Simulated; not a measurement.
**Charge state 0 of O_i (4-fold void) in TiO2 (Pbcn)**

One charge state (0) of a self-interstitial in TiO2 (Pbcn), run in a cell of 96 host atoms with 1 O put in.

Main program and level: unnamed code; plane-wave PAW DFT, r2SCAN and PBEsol; relaxation and single points of a defect supercell.

**1. Starting point**

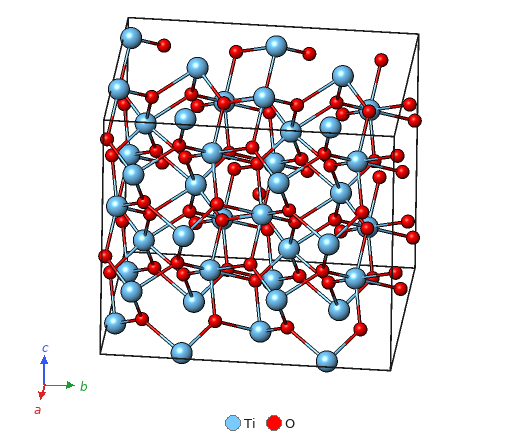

The cell as given, slightly off an axis (titanium blue, oxygen red). Some periodic images of atoms are drawn too.

The cell holds 97 atoms: 32 Ti and 65 O. Cell: a = 9.092 Å, b = 11.028 Å, c = 9.789 Å, α = 90.0°, β = 90.0°, γ = 90.0°. It derives from TiO2 (space group Pbcn). Nearest the centre at fractional (0.312, 0.062, 0.378): O97 at 0.00 Å, O23 at 1.72 Å, O31 at 1.72 Å, O9 at 1.73 Å, Ti52 at 1.73 Å, O12 at 2.29 Å, O30 at 2.38 Å, O10 at 2.44 Å.

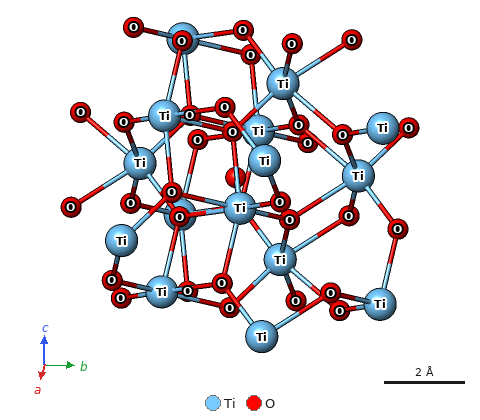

The atoms within 5 Å of the centre.

Screening for the image-charge correction: ε∞ = (8.12, 6.56, 7.66), ε0 = (96.87, 32.60, 88.33), computed on the host (DFPT, PBEsol, on the r2SCAN cell), and a cell off the functional's own equilibrium shifts the ionic part.

The cell's shortest repeat is 9.1 Å.

Spin is on, and the cell's moment is fixed at 2 μB.

**2. Relaxation, r2SCAN**

Each atom starts 0.05 Å or so off its site in a random direction. Forces are taken at one point at (¼, ¼, ¼). The moment is locked at 2 μB to get this spin state; other moments, where tried, are runs of their own.

Input file q0_M2.relax/input.yaml:

```yaml
crystal:
  lattice:
    - [9.09219236, 0.0, 0.0]
    - [0.0, 11.02767219, 0.0]
    - [0.0, 0.0, 9.78926936]
  atoms:
    - { symbol: Ti, position: [0.25, 0.33790918, 0.375] }
    - { symbol: Ti, position: [0.0, 0.41209082, 0.125] }
    - { symbol: Ti, position: [0.25, 0.16209082, 0.125] }
    - { symbol: Ti, position: [0.0, 0.08790918, 0.375] }
    - { symbol: O, position: [0.36443544, 0.30908056, 0.04041664] }
    - { symbol: O, position: [0.11443544, 0.44091944, 0.45958336] }
    - { symbol: O, position: [0.38556456, 0.44091944, 0.29041664] }
    - { symbol: O, position: [0.13556456, 0.30908056, 0.20958336] }
    - { symbol: O, position: [0.36443544, 0.19091944, 0.29041664] }
    - { symbol: O, position: [0.11443544, 0.05908056, 0.20958336] }
    - { symbol: O, position: [0.38556456, 0.05908056, 0.04041664] }
    - { symbol: O, position: [0.13556456, 0.19091944, 0.45958336] }
[... 2 atom lines left out ...]
    - { symbol: Ti, position: [0.25, 0.16209082, 0.625] }
[... 1 atom line left out ...]
    - { symbol: O, position: [0.36443544, 0.30908056, 0.54041664] }
[... 2 atom lines left out ...]
    - { symbol: O, position: [0.13556456, 0.30908056, 0.70958336] }
    - { symbol: O, position: [0.36443544, 0.19091944, 0.79041664] }
    - { symbol: O, position: [0.11443544, 0.05908056, 0.70958336] }
    - { symbol: O, position: [0.38556456, 0.05908056, 0.54041664] }
    - { symbol: O, position: [0.13556456, 0.19091944, 0.95958336] }
    - { symbol: Ti, position: [0.25, 0.83790918, 0.375] }
    - { symbol: Ti, position: [0.0, 0.91209082, 0.125] }
[... 2 atom lines left out ...]
    - { symbol: O, position: [0.36443544, 0.80908056, 0.04041664] }
    - { symbol: O, position: [0.11443544, 0.94091944, 0.45958336] }
    - { symbol: O, position: [0.38556456, 0.94091944, 0.29041664] }
    - { symbol: O, position: [0.13556456, 0.80908056, 0.20958336] }
    - { symbol: O, position: [0.36443544, 0.69091944, 0.29041664] }
[... 2 atom lines left out ...]
    - { symbol: O, position: [0.13556456, 0.69091944, 0.45958336] }
[... 1 atom line left out ...]
    - { symbol: Ti, position: [0.0, 0.91209082, 0.625] }
[... 2 atom lines left out ...]
    - { symbol: O, position: [0.36443544, 0.80908056, 0.54041664] }
    - { symbol: O, position: [0.11443544, 0.94091944, 0.95958336] }
    - { symbol: O, position: [0.38556456, 0.94091944, 0.79041664] }
    - { symbol: O, position: [0.13556456, 0.80908056, 0.70958336] }
[... 7 atom lines left out ...]
    - { symbol: Ti, position: [0.5, 0.08790918, 0.375] }
[... 3 atom lines left out ...]
    - { symbol: O, position: [0.63556456, 0.30908056, 0.20958336] }
    - { symbol: O, position: [0.86443544, 0.19091944, 0.29041664] }
    - { symbol: O, position: [0.61443544, 0.05908056, 0.20958336] }
[... 1 atom line left out ...]
    - { symbol: O, position: [0.63556456, 0.19091944, 0.45958336] }
[... 9 atom lines left out ...]
    - { symbol: O, position: [0.61443544, 0.05908056, 0.70958336] }
    - { symbol: O, position: [0.88556456, 0.05908056, 0.54041664] }
[... 1 atom line left out ...]
    - { symbol: Ti, position: [0.75, 0.83790918, 0.375] }
    - { symbol: Ti, position: [0.5, 0.91209082, 0.125] }
[... 3 atom lines left out ...]
    - { symbol: O, position: [0.61443544, 0.94091944, 0.45958336] }
    - { symbol: O, position: [0.88556456, 0.94091944, 0.29041664] }
    - { symbol: O, position: [0.63556456, 0.80908056, 0.20958336] }
[... 5 atom lines left out ...]
    - { symbol: Ti, position: [0.5, 0.91209082, 0.625] }
[... 10 atom lines left out ...]
    - { symbol: O, position: [0.312369, 0.062218, 0.378465] }
  host:
    repeats: [2, 2, 2]
    atoms:
      - { symbol: Ti, position: [0.5, 0.67581836, 0.75] }
      - { symbol: Ti, position: [0.0, 0.82418164, 0.25] }
      # ... 10 more atoms of the perfect host
basis:
  ecutwfc: 500
  xc_grid: 2
hamiltonian:
  xc: r2scan
  pseudopotentials: { kind: paw, paw: { folder: soft_1 } }
kpoints:
  mp_grid: { grid: [1, 1, 1], shift: [0.25, 0.25, 0.25] }
magnetization:
  spin_polarized: true
  initial_magnetization: 2
  spin_locking: { lock_magnetization: hard }
scf:
  occupations: { method: fixed }
  max_iter: 100
output:
  forces: true
  charged_corrections:
    epsilon: [8.12, 6.56, 7.66]
    static_epsilon: [96.87, 32.6, 88.33]
    defect_position: [0.312369, 0.062218, 0.378465]
relax:
  f_tol: 0.02
  max_steps: 80
  random_displacement: { amplitude: 0.05, seed: 7154 }
checkpoint:
  write: "../q0_M2.relax.run"
  compress: false
  write_wavefunctions: true
  write_every: 100000
```

Run with:

```
$ dft run input.yaml --threads 10 --pin off --max-ram 37683MiB --backend cuda --events-out ev --progress --plain --runs-dir out
```

Numbers of over 12 decimals in the logs are rounded to 6 here.

The program printed:

```text
[... repeated set-up lines and file paths are left out, and long positions are rounded to six places ...]
Warning: This run holds its total moment fixed (magnetization.spin_locking.lock_magnetization: hard) and mixes its density by anderson or broyden (scf.mixing.algorithm, typed or taken by auto). [...]
Engine: dft, x86_64-unknown-linux-gnu
Pseudopotentials: kind: paw
Pseudopotential: Ti, paw, valence charge 12, recommended cutoff 500 eV (meta_gga), soft_1/Ti.paw
Pseudopotential: O, paw, valence charge 6, recommended cutoff 500 eV (meta_gga), soft_1/O.paw
Functional definition: r2SCAN
  parameter k0 = 0.174
  parameter k1 = 0.065
  parameter a1 = 4.9479
  exchange = r2scan_x(k0 = k0, k1 = k1, a1 = a1)
  correlation = r2scan_c
device memory: the entry about to start is reckoned to put 9.2 GiB on a device that reports 78.6 GiB free
GPU FFT provider: cuFFT
GPU libraries: cuBLAS 13.8.2, cuFFT 12.4.0, cuSOLVER 12.3.4
Crystal: 97 atoms, lattice volume = 981.528 Å³
Basis set: ecut = 500 eV, 24899 PW (Γ), exchange–correlation on 144×162×144 points (8 copies of the dense FFT grid, shifted against one another)
Bands: 485, of which v1, the nominal top of the filled ones, is band 387 counted from 1 (386 counted from 0)
Symmetry: 1 space group operations
k-points: 1
Non-local potential: Ti, projectors of the file, l = 0: 3, l = 1: 2, l = 2: 3, l = 3: 1
Non-local potential: O, projectors of the file, l = 0: 2, l = 1: 2, l = 2: 1
PAW form: soft (Blöchl's): semilocal exchange-correlation on the pseudo side does not see the compensation charge
PAW frozen core: Ti, regenerated for the run's functional (the file was generated under x = pbe(κ = 0.804, μ = 0.219515), c = pbe(β = 0.066725))
PAW frozen core: O, regenerated for the run's functional (the file was generated under x = pbe(κ = 0.804, μ = 0.219515), c = pbe(β = 0.066725))
PAW one-centre angular grid: Ti, 590 points (default); XC on 160 Gauss nodes
PAW one-centre angular grid: O, 302 points (default); XC on 160 Gauss nodes
Initial density: superposition of atomic densities (chi_scale 0.1, normalization cell, long waves kept (reshape's long-wave potential 0.30 eV rms))
Starting moments: Σ|m| = 2 μB on 97 of 97 sites
Initial wavefunctions: pseudopotential atomic-orbital guess
GPU buffer pool allocated for 419904 grid points (all kernels)
GPU transforms: local potential and band sums: pruned to the plane-wave sphere, on 72×81×72
Functional: x = r2scan, c = r2scan; τ floored in thin density (d = 2e-4 eV/Å³)
SCF iter   1: F=—  HF=-117240.252355 eV  |F-HF|=—  |Δ(HF+E_count)|=         —  Δρ=4.60e-2 (↑4.47e-2 ↓4.60e-2)  dr2=1.07e2  dr2_τ=2.87e0  dr2_m=2.78e-1  M=2.000 μB ∫|m|=2.057 μB  β_m=1.20  ethr=3.10e-3  ⟨swp⟩=3.0  Hψ=2652  notcnv=0  defer=160
preconditioner: auto → Resta (q_TF=auto, 2.622 Å⁻¹)  ε∞=7.2  [insulator: Δε(μ)=0.047 eV  Ē_g=10.862 eV  n_scr=286 (ndim 8)  ℏωp=27.0 eV  f_vac=0.000  ε∞_Penn≈7.2]
spin=Collinear: Resta preconditioning applied to the charge; magnetization (m = ρ↑ − ρ↓) channel mixes plain (no charge-response kernel on spin).
SCF iter   2: F=—  HF=-117234.157421 eV  |F-HF|=—  |Δ(HF+E_count)|=    6.09e0  Δρ=2.71e-2 (↑2.71e-2 ↓2.45e-2)  dr2=2.00e1  dr2_τ=4.93e-1  dr2_m=9.26e-1  M=2.000 μB ∫|m|=2.312 μB  β_m=1.20  ethr=3.10e-3  ⟨swp⟩=4.5  Hψ=1616  notcnv=0  defer=175  κ⁻¹=1.0e0(r=1)
SCF iter   3: F=—  HF=-117236.282935 eV  |F-HF|=—  |Δ(HF+E_count)|=    2.13e0  Δρ=1.76e-2 (↑1.76e-2 ↓1.68e-2)  dr2=7.92e0  dr2_τ=1.38e-1  dr2_m=8.79e-2  M=2.000 μB ∫|m|=2.193 μB  β_m=1.20  ethr=2.59e-3  ⟨swp⟩=3.0  Hψ=1718  notcnv=0  defer=166  κ⁻¹=7.7e-2(r=2)
SCF iter   4: F=—  HF=-117237.466899 eV  |F-HF|=—  |Δ(HF+E_count)|=    1.18e0  Δρ=1.07e-2 (↑1.06e-2 ↓1.07e-2)  dr2=3.12e0  dr2_τ=5.15e-2  dr2_m=2.03e-2  M=2.000 μB ∫|m|=2.188 μB  β_m=1.20  ethr=1.02e-3  ⟨swp⟩=2.5  Hψ=1413  notcnv=0  defer=174  κ⁻¹=1.8e-2(r=3)
SCF iter   5: F=—  HF=-117238.139228 eV  |F-HF|=—  |Δ(HF+E_count)|=   6.72e-1  Δρ=4.50e-3 (↑4.50e-3 ↓4.20e-3)  dr2=5.21e-1  dr2_τ=9.82e-3  dr2_m=9.54e-3  M=2.000 μB ∫|m|=2.207 μB  β_m=1.20  ethr=4.03e-4  ⟨swp⟩=2.0  Hψ=1454  notcnv=0  defer=183  κ⁻¹=4.4e-3(r=4)
SCF iter   6: F=—  HF=-117238.229661 eV  |F-HF|=—  |Δ(HF+E_count)|=   9.04e-2  Δρ=1.94e-3 (↑1.94e-3 ↓1.90e-3)  dr2=8.72e-2  dr2_τ=2.42e-3  dr2_m=1.77e-3  M=2.000 μB ∫|m|=2.212 μB  β_m=1.20  ethr=6.73e-5  ⟨swp⟩=3.0  Hψ=1332  notcnv=0  defer=192  κ⁻¹=1.0e-3(r=5)
SCF iter   7: F=—  HF=-117238.245833 eV  |F-HF|=—  |Δ(HF+E_count)|=   1.62e-2  Δρ=1.21e-3 (↑1.20e-3 ↓1.21e-3)  dr2=3.48e-2  dr2_τ=8.44e-4  dr2_m=8.78e-5  M=2.000 μB ∫|m|=2.208 μB  β_m=1.20  ethr=1.13e-5  ⟨swp⟩=2.5  Hψ=1455  notcnv=0  defer=192  κ⁻¹=1.7e-4(r=6)
SCF iter   8: F=—  HF=-117238.256444 eV  |F-HF|=—  |Δ(HF+E_count)|=   1.06e-2  Δρ=5.36e-4 (↑5.36e-4 ↓5.21e-4)  dr2=7.48e-3  dr2_τ=1.59e-4  dr2_m=1.05e-4  M=2.000 μB ∫|m|=2.204 μB  β_m=1.20  ethr=4.50e-6  ⟨swp⟩=3.0  Hψ=1328  notcnv=0  defer=192  κ⁻¹=3.4e-5(r=7)
SCF iter   9: F=—  HF=-117238.263407 eV  |F-HF|=—  |Δ(HF+E_count)|=   6.96e-3  Δρ=2.81e-4 (↑2.80e-4 ↓2.81e-4)  dr2=2.02e-3  dr2_τ=3.85e-5  dr2_m=4.87e-6  M=2.000 μB ∫|m|=2.201 μB  β_m=1.20  ethr=9.66e-7  ⟨swp⟩=2.0  Hψ=1726  notcnv=0  defer=192  κ⁻¹=8.7e-6(r=8)
SCF iter  10: F=—  HF=-117238.263722 eV  |F-HF|=—  |Δ(HF+E_count)|=   3.15e-4  Δρ=1.39e-4 (↑1.39e-4 ↓1.38e-4)  dr2=3.98e-4  dr2_τ=1.02e-5  dr2_m=5.27e-6  M=2.000 μB ∫|m|=2.200 μB  β_m=1.20  ethr=2.61e-7  ⟨swp⟩=2.0  Hψ=1260  notcnv=0  defer=192  κ⁻¹=2.0e-5(r=8)
SCF iter  11: F=—  HF=-117238.263887 eV  |F-HF|=—  |Δ(HF+E_count)|=   1.65e-4  Δρ=6.80e-5 (↑6.75e-5 ↓6.80e-5)  dr2=9.39e-5  dr2_τ=2.47e-6  dr2_m=6.44e-7  M=2.000 μB ∫|m|=2.200 μB  β_m=1.20  ethr=5.14e-8  ⟨swp⟩=2.0  Hψ=1427  notcnv=0  defer=192  κ⁻¹=1.5e-5(r=8)
SCF iter  12: F=—  HF=-117238.263926 eV  |F-HF|=—  |Δ(HF+E_count)|=   3.93e-5  Δρ=3.42e-5 (↑3.42e-5 ↓3.39e-5)  dr2=2.51e-5  dr2_τ=5.83e-7  dr2_m=1.50e-7  M=2.000 μB ∫|m|=2.200 μB  β_m=1.20  ethr=1.21e-8  ⟨swp⟩=2.5  Hψ=1322  notcnv=0  defer=192  κ⁻¹=7.0e-6(r=8)
SCF iter  13: F=-117238.263935 eV  HF=-117238.263934 eV  |F-HF|=9.68e-7  |Δ(HF+E_count)|=   8.00e-6  Δρ=1.54e-5 (↑1.54e-5 ↓1.54e-5)  dr2=5.35e-6  dr2_τ=1.10e-7  dr2_m=6.55e-8  M=2.000 μB ∫|m|=2.200 μB  ethr=1.29e-9  ⟨swp⟩=3.5  Hψ=2495  notcnv=0
SCF 1 converged in 13 iterations: F = -117238.263935 eV  dr2 = 5.35e-6
  greatest PAW one-centre occupation: 1.001 electrons in one spin orbital (limit 2), on the Ti atom at site 51 (counted from 0), in its partial waves of l = 1
[...]
SCF iter   2: F=—  HF=-117243.590761 eV  |F-HF|=—  |Δ(HF+E_count)|=   1.17e-2  Δρ=2.78e-4 (↑2.68e-4 ↓2.78e-4)  dr2=1.33e-3  dr2_τ=2.42e-5  dr2_m=1.84e-5  M=2.000 μB ∫|m|=2.280 μB  β_m=1.20  ethr=3.75e-7  ⟨swp⟩=3.0  Hψ=2270  notcnv=0  defer=183  κ⁻¹=1.0e0(r=1)
SCF iter   3: F=—  HF=-117243.594996 eV  |F-HF|=—  |Δ(HF+E_count)|=   4.23e-3  Δρ=1.96e-4 (↑1.87e-4 ↓1.96e-4)  dr2=6.00e-4  dr2_τ=1.22e-5  dr2_m=2.23e-6  M=2.000 μB ∫|m|=2.280 μB  β_m=1.20  ethr=1.72e-7  ⟨swp⟩=2.0  Hψ=1252  notcnv=0  defer=173  κ⁻¹=2.0e-2(r=2)
SCF iter   4: F=—  HF=-117243.591105 eV  |F-HF|=—  |Δ(HF+E_count)|=   3.89e-3  Δρ=9.59e-5 (↑9.59e-5 ↓9.31e-5)  dr2=1.61e-4  dr2_τ=2.93e-6  dr2_m=3.85e-7  M=2.000 μB ∫|m|=2.280 μB  β_m=1.20  ethr=7.76e-8  ⟨swp⟩=2.5  Hψ=1516  notcnv=0  defer=173  κ⁻¹=3.1e-3(r=3)
SCF iter   5: F=—  HF=-117243.591163 eV  |F-HF|=—  |Δ(HF+E_count)|=   5.81e-5  Δρ=3.38e-5 (↑2.73e-5 ↓3.38e-5)  dr2=2.55e-5  dr2_τ=6.49e-7  dr2_m=1.50e-6  M=2.000 μB ∫|m|=2.279 μB  β_m=1.20  ethr=2.08e-8  ⟨swp⟩=2.0  Hψ=1515  notcnv=0  defer=173  κ⁻¹=1.1e-3(r=4)
SCF iter   6: F=—  HF=-117243.597979 eV  |F-HF|=—  |Δ(HF+E_count)|=   6.82e-3  Δρ=1.88e-5 (↑1.69e-5 ↓1.88e-5)  dr2=8.25e-6  dr2_τ=1.57e-7  dr2_m=8.89e-8  M=2.000 μB ∫|m|=2.280 μB  β_m=1.20  ethr=3.30e-9  ⟨swp⟩=2.5  Hψ=1515  notcnv=0  defer=173  κ⁻¹=2.8e-4(r=5)
SCF iter   7: F=—  HF=-117243.597980 eV  |F-HF|=—  |Δ(HF+E_count)|=   5.67e-7  Δρ=1.28e-5 (↑1.19e-5 ↓1.28e-5)  dr2=2.52e-6  dr2_τ=7.79e-8  dr2_m=6.81e-8  M=2.000 μB ∫|m|=2.280 μB  β_m=1.20  ethr=1.07e-9  ⟨swp⟩=2.0  Hψ=1328  notcnv=0  defer=173  κ⁻¹=6.2e-5(r=6)
SCF iter   8: F=—  HF=-117243.597981 eV  |F-HF|=—  |Δ(HF+E_count)|=   7.35e-7  Δρ=5.97e-6 (↑5.74e-6 ↓5.97e-6)  dr2=5.94e-7  dr2_τ=1.77e-8  dr2_m=4.37e-9  M=2.000 μB ∫|m|=2.280 μB  β_m=1.20  ethr=3.26e-10  ⟨swp⟩=2.0  Hψ=1513  notcnv=0  defer=173  κ⁻¹=1.9e-5(r=7)
SCF iter   9: F=—  HF=-117243.597981 eV  |F-HF|=—  |Δ(HF+E_count)|=   3.44e-7  Δρ=2.55e-6 (↑2.36e-6 ↓2.55e-6)  dr2=1.39e-7  dr2_τ=2.75e-9  dr2_m=1.47e-9  M=2.000 μB ∫|m|=2.280 μB  β_m=1.20  ethr=7.67e-11  ⟨swp⟩=2.0  Hψ=1513  notcnv=0  defer=173  κ⁻¹=4.4e-6(r=8)
SCF iter  10: F=-117243.597981 eV  HF=-117243.597981 eV  |F-HF|=5.36e-9  |Δ(HF+E_count)|=   6.73e-8  Δρ=1.49e-6 (↑1.30e-6 ↓1.49e-6)  dr2=4.92e-8  dr2_τ=6.66e-10  dr2_m=5.72e-10  M=2.000 μB ∫|m|=2.280 μB  ethr=1.29e-11  ⟨swp⟩=4.0  Hψ=2273  notcnv=0
SCF 15 converged in 10 iterations: F = -117243.597981 eV  dr2 = 4.92e-8
relax step  15: F+E_penalty+E_count = -117243.59798100 eV  Δ(F+E_penalty+E_count) = -2.236e-4 eV  max|allowed force component| = 5.465e-3 eV/Å  Δτ_max = 0.0026 Å  (10 SCF iters, accepted)
NSCF: frozen V_eff on 1 k-points
the band table was solved once a step of the walk had ended and its energy, with any forces and stress, was formed, with the checks that follow a solve (4415 applications of the Hamiltonian). They found nothing against the state; [...]
iter 1 solved again at ethr=6.39e-12 eV; its pass at ethr=3.10e-3 eV (dr2=4.95e-8 eV) is discarded
SCF iter   1: F=—  HF=-117243.597981 eV  |F-HF|=—  |Δ(HF+E_count)|=         —  Δρ=1.49e-6 (↑1.30e-6 ↓1.49e-6)  dr2=4.92e-8  dr2_τ=6.66e-10  dr2_m=5.73e-10  M=2.000 μB ∫|m|=2.280 μB  β_m=1.20  ethr=6.39e-12  ⟨swp⟩=2.0  Hψ=3464  notcnv=0
SCF iter   2: F=-117243.597981 eV  HF=-117243.597981 eV  |F-HF|=3.91e-9  |Δ(HF+E_count)|=   6.14e-9  Δρ=1.09e-6 (↑1.01e-6 ↓1.09e-6)  dr2=3.13e-8  dr2_τ=3.37e-10  dr2_m=7.81e-11  M=2.000 μB ∫|m|=2.280 μB  ethr=6.36e-12  ⟨swp⟩=2.5  Hψ=1947  notcnv=0
SCF 16 converged in 2 iterations: F = -117243.597981 eV  dr2 = 3.13e-8
NSCF: frozen V_eff on 1 k-points
the band table was solved once a step of the walk had ended and its energy, with any forces and stress, was formed, with the checks that follow a solve (3473 applications of the Hamiltonian). They found nothing against the state; [...]
SCF converged after 2 iterations
Stability not checked: this state was not tested for a lower state beside it, because the mixer in use, unlike msr1, does not test its closes by its own steps (another_mixer; see scf.mixing.algorithm and scf.lower_state_search)
Magnetization: 2.0000 μB (388.0000 up, 386.0000 down)
Absolute magnetization: 2.2913 μB (∫|ρ↑−ρ↓|, with the PAW one-centre terms)
Spin contamination: 0.0245 ħ² per cell (⟨S²⟩ above its minimum at these occupations)
Per-site moments (μB) at R_I (Å): [(-0.0012185, 0.770079), (-6.436216405657028e-5, 0.771271), (-0.00112366, 0.772166), [... 94 left out ...]
Free energy (F): -117243.597981 eV
Harris-Foulkes:  -117243.597981 eV  (|F-HF|=3.91e-9)
Internal energy: -117243.597981 eV  (E = F + TS)
E sigma→0 (E₀):  -117243.597981 eV
Fermi energy:    9.099942 (↑ 9.099942, ↓ 8.803046) eV
--- Per-component energies (eV) ---
  E_band       = -6769.454087
  E_kinetic    = 19976.690682
  E_local      = -49425.435789  (includes V_loc(G=0)·N_el)
  E_nonlocal   = 5145.728084
  E_hartree    = 18575.560781
  E_xc         = -8262.098822
  E_vxc        = -11871.373803  (∫ρ·V_xc dr)
  E_paw        = -44234.890880  (= ΣΔE_a)
  E_vpaw       = -8505.018335  (= ΣTr[D̂ρ^β])
  E_aug_tail   = 0.016921  (compensation charges beyond the density's cutoff)
  E_vtau       = 758.817496  (kinetic-family band-sum trace: ∫τ·v_τ [+ j·A + Jᵃ·Aᵃ] dr)
  E_ewald      = -59008.982181
  E_core_change = -10.186777  (= ΣΔE_core)
  E_smearing   = -0.000000  (= −TS)
  E_closure    = 0.000000  (closes the sum)
  Σ components = -117243.597981   (vs F -117243.597981, Δ=0.00e0)
--- Forces (eV/Å), atoms counted from 1 ---
  atom   1  Ti    -0.00183881     0.00102874     0.00108996
  atom   2  Ti     0.00051566    -0.00137254    -0.00176337
  [... 6 atoms left out ...]
  atom   9  O     -0.00221570    -0.00173502     0.00310013
  atom  10  O      0.00074941     0.00142614    -0.00010085
  [... 1 atom left out ...]
  atom  12  O      0.00150978    -0.00057789    -0.00075301
  [... 2 atoms left out ...]
  atom  15  Ti     0.00007110     0.00356659     0.00187249
  [... 7 atoms left out ...]
  atom  23  O     -0.00033671     0.00268774    -0.00111457
  [... 1 atom left out ...]
  atom  25  Ti    -0.00319609    -0.00001218     0.00087619
  [... 4 atoms left out ...]
  atom  30  O      0.00091925     0.00035280     0.00103720
  atom  31  O     -0.00032127     0.00447363     0.00304174
  [... 20 atoms left out ...]
  atom  52  Ti     0.00046166    -0.00319065     0.00540196
  [... 44 atoms left out ...]
  atom  97  O     -0.00092824     0.00071855    -0.00187035
  max |Σ_I F_I| component: 1.57e-3 eV/Å
--- Band table (eV) ---
  k-point 0 ↑: bands = ["-49.9976", "-49.9723", "-49.9498", "-49.9462", [... 477 left out ...] "13.7224", "13.7759", "14.2464", "14.2854"]
  k-point 0 ↓: bands = ["-50.0101", "-49.9806", "-49.9642", "-49.9476", [... 477 left out ...] "13.7349", "13.7812", "14.2767", "14.3240"]
--- Relaxed structure (15 steps of the walk, 12 accepted, 0 SCFs on fresh bases) ---
  F+E_penalty+E_count = -117243.59798100 eV   max|allowed force component| = 5.465e-3 eV/Å
  atoms:
    - { symbol: Ti, position: [0.251279, 0.338266, 0.373238] }
    - { symbol: Ti, position: [-0.000374, 0.413456, 0.125129] }
    [... 6 atoms left out ...]
    - { symbol: O, position: [0.371512, 0.198854, 0.283370] }
    - { symbol: O, position: [0.113469, 0.061255, 0.207963] }
    [... 1 atom left out ...]
    - { symbol: O, position: [0.134430, 0.191364, 0.460963] }
    [... 2 atoms left out ...]
    - { symbol: Ti, position: [0.242560, 0.169794, 0.630209] }
    [... 7 atoms left out ...]
    - { symbol: O, position: [0.402397, 0.069471, 0.558833] }
    [... 1 atom left out ...]
    - { symbol: Ti, position: [0.250503, 0.840006, 0.377870] }
    [... 4 atoms left out ...]
    - { symbol: O, position: [0.083240, 0.927673, 0.458777] }
    - { symbol: O, position: [0.410341, 0.919323, 0.279941] }
    [... 20 atoms left out ...]
    - { symbol: Ti, position: [0.500376, 0.088759, 0.368903] }
    [... 44 atoms left out ...]
    - { symbol: O, position: [0.284890, 0.013552, 0.397976] }
```

Run time: 30 s. Hardware: 1 × NVIDIA H100 80GB HBM3 with 10 threads of AMD EPYC 7R13 (Zen 3), shared host; peak memory 3 GiB.

[end of part 1 of 3]

[Logs are printed without paths, hosts, clocks, repeated set-up lines and the standing remarks that a program may print on its own settings, such as how far it seeks lower states.]

[Hosts, paths, dates, database ids (printed as entryN), source tags and the programs' standing remarks are cut or masked in the printed files.]

[A defect's name tells the site on which it was built; relaxed atoms can leave that site.]

[For some hosts the program warned that the k-mesh of the response run may be too coarse for force constants and the static dielectric constant; such warnings are not shown here.]
